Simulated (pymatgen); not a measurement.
# Mn₅Ge₂: X-ray and neutron lines compared

Mn₅Ge₂ (space group Ibam, No. 72), a = 5.975 Å, b = 11.467 Å and c = 5.308 Å (computed by DFT). The two patterns below are simulations from the same structure, for Co Kα radiation (1.7903 Å) and neutrons of 1.5402 Å (without magnetic scattering). The axis Q = 4π sin θ/λ doesn’t depend on the wavelength, so lines of the same planes stand at the same place.

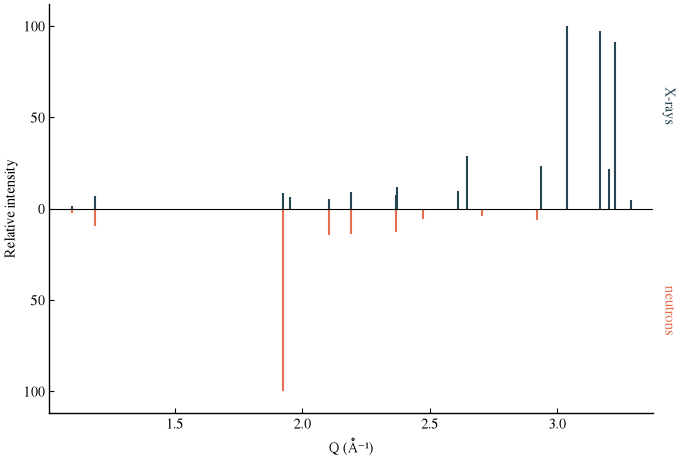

In the range that both cover, (240) (d = 2.068 Å) is the strongest line with X-rays and (121) (d = 3.263 Å) with neutrons. (121) goes from 9 % with X-rays to 100 % with neutrons. X-rays scatter from electrons, so Ge with 32 of them outweighs Mn with 25, and the atoms' scattering falls off towards high Q. Neutrons scatter from nuclei, without such a fall-off, and with scattering lengths that have nothing to do with the number of electrons: 8.2 fm for Ge and −3.7 fm for Mn. The negative sign of Mn means a phase opposite to that of the other nuclei. The X-ray pattern was computed with B factors of 1.0 to 1.4 Å², the neutron pattern with B factors of 0.6 to 0.7 Å². Both patterns are scaled to their strongest line in the range shown; lines under about 2 % are missing. The structure is taken as given: this run doesn't tell whether it is the form that the compound takes at room conditions.

Run times and hardware (pymatgen, Mn5Ge2), all on 1 thread of Arm Neoverse V2, shared host:

| run | wall time |
| --- | --- |
| X-ray powder pattern | 1.2 s |
| neutron powder pattern | 1.2 s |
